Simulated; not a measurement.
# How the atoms sit in AuSb₂

AuSb₂ (space group Pa3̄, No. 205); a = 6.735 Å. The picture shows the structure after relaxing cell and atoms with r²SCAN.

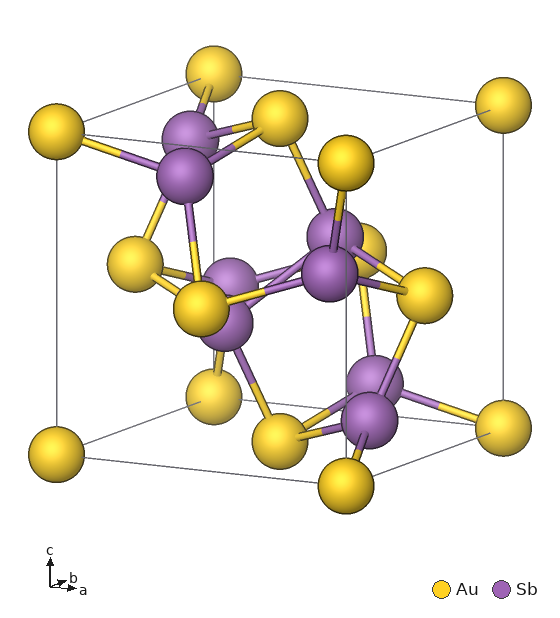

The picture shows more atoms than one cell owns: a corner is shared by eight cells, an edge by four and a face by two. That gives:

| element | place | drawn | share of each | atoms |
| --- | --- | --- | --- | --- |
| Au | at a corner | 8 | 1/8 | 1 |
| Au | on a face | 6 | 1/2 | 3 |
| Sb | inside | 8 | 1 | 8 |

So the cell holds 4 Au and 8 Sb, which is four formula units of AuSb₂.

Its volume is 305.54 Å³ and the atoms in it weigh 1761.95 u, so the density is 1761.95 × 1.6605 / 305.54 = 9.58 g/cm³.

Run time: 3.8 min on 4 threads of Arm Neoverse V1, shared host (cell relaxation, r2SCAN, Sb2Au, 12 atoms, k-mesh 6×6×6, cutoff 500 eV).
